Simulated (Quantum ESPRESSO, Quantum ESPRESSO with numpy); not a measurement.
## Ca2Ge: |S| of electrons against n = N_ionised, fitted and tested on a withheld row

System: Ca2Ge, 2 Ca and 1 Ge in the cell, space group Fm-3m. Cell as run: a = 4.957, b = 4.957, c = 4.957 Å, angles 60.0, 60.0, 60.0°, 3 atoms. From the study “What limits the mobility in Ca2Ge”.

Method: DFT LDA, scalar-relativistic, plane waves, PseudoDojo norm-conserving pseudopotentials (Quantum ESPRESSO 7.5). Settings shared by all rows: cutoff 78 Ry, fixed occupations. The relaxation-time mobilities include in-scattering, computed again from the inputs after a first pass without it. The continuum model cannot tell whether a carrier traps itself on a few atoms, as holes do in many halides and oxides. Two models stand side by side: the polaron model dresses the carrier and counts polar modes alone, while the relaxation-time model keeps the bare mass and adds acoustic and impurity scattering, so their mobilities need not agree. Hellwarth's formula also reads low where kT is well under the phonon energy, by about 3kT/2ħω. These are closed-form models on parabolic, isotropic bands, good for trends.

Parabolic valleys; elastic rates added, polar scattering with in-scattering (Rode's ladder).

The table, with one value held back:

| n = N_ionised (cm⁻³) | \|S\| of electrons (μV/K) |
| --- | --- |
| 1.000e15 | 1048 |
| 1.000e16 | 850 |
| 1.000e17 | 656 |
| 1.000e18 | ? |
| 1.000e19 | 287 |
| 1.000e20 | 120 |

Q: Choose a law, fit it, and give the withheld |S| of electrons (n = N_ionised = 1.000e18 cm⁻³).

**Law.** For a non-degenerate semiconductor the Seebeck coefficient moves by (k/e) ln 10 = 198 μV/K for each decade of carriers, a straight line in log10 n. Only rows with |S| over 200 μV/K (a picked bound, near the onset of degeneracy) and past any maximum of |S| are used. In symbols, S = c0 + c1 log10 n, with |S| of electrons in μV/K.

**Fit.** Least squares on 4 rows: the means are 16.75 for log10 n and 710.25 for the value; the sums about the means are Sxx = 8.75 and Sxy = -1661.75. So c1 = Sxy/Sxx = -189.91 and c0 = 710.25 − c1 × 16.75 = 3891.31.

| n = N_ionised (cm⁻³) | log10 n | computed | fit | computed − fit |
| --- | --- | --- | --- | --- |
| 1.000e15 | 15 | 1048 | 1042.7 | 5.3 |
| 1.000e16 | 16 | 850 | 852.8 | -2.8 |
| 1.000e17 | 17 | 656 | 662.8 | -6.8 |
| 1.000e19 | 19 | 287 | 283.0 | 4.0 |

The slope is -190 μV/K a decade, 96 % of the non-degenerate 198.

**Prediction.** At n = N_ionised = 1.000e18 cm⁻³, log10 n = 18, so the law predicts 472.9 μV/K. The computed value is 469 μV/K, 3.9 below the prediction (0.8 % of it). The row lies between fitted rows, so this is an interpolation. The miss is smaller than the rms residual of the fit, 5.0.

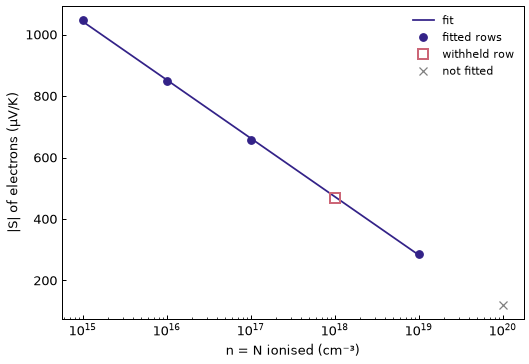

The rows, the fitted law and the withheld row.

Wall times in the study that this comes from, which may hold more runs than are used here (LDA, Ca2Ge, 3 atoms, cutoff 78 Ry), on shared hosts:

| program | run | k-mesh | dense mesh | hardware | runs | wall time |
| --- | --- | --- | --- | --- | --- | --- |
| Quantum ESPRESSO's pw.x | SCF | 4×4×4 | – | 4 MPI ranks of Arm Neoverse V2 | 1 | 5.9 s |
| Quantum ESPRESSO's pw.x | cell relaxation | 8×8×8 | – | 4 MPI ranks of Arm Neoverse V2 | 1 | 2.4 min |
| Quantum ESPRESSO's pw.x | SCF | 8×8×8 | – | 4 MPI ranks of Arm Neoverse V2 | 1 | 30 s |
| Quantum ESPRESSO's pw.x | states at fixed density | 14×14×14 | 14×14×14 | 4 MPI ranks of Arm Neoverse V2 | 1 | 77 s |
| Quantum ESPRESSO's pw.x | bands at fixed density | – | – | 4 MPI ranks of Arm Neoverse V2 | 8 | 4.4 s to 2.2 min each |
| Quantum ESPRESSO's pw.x | SCF | 6×6×6 | – | 4 MPI ranks of Arm Neoverse V2 | 4 | 13 to 26 s each |
| Quantum ESPRESSO's pw.x | relaxation of atoms | 6×6×6 | – | 4 MPI ranks of Arm Neoverse V2 | 2 | 1.7 to 1.8 min each |
| Quantum ESPRESSO's ph.x | phonons by linear response | 8×8×8 | – | 4 MPI ranks of Arm Neoverse V2 | 1 | 12 min |
| Quantum ESPRESSO's dynmat.x | zone-centre modes, IR and Raman | 8×8×8 | – | 1 thread of Arm Neoverse V2 | 2 | 0.47 s each |

Each time is that of one step. Some steps read the files of earlier runs, which need not all be listed here.

[Hosts, paths, dates, database ids (printed as entryN), source tags and the programs' standing remarks are cut or masked in the printed files.]
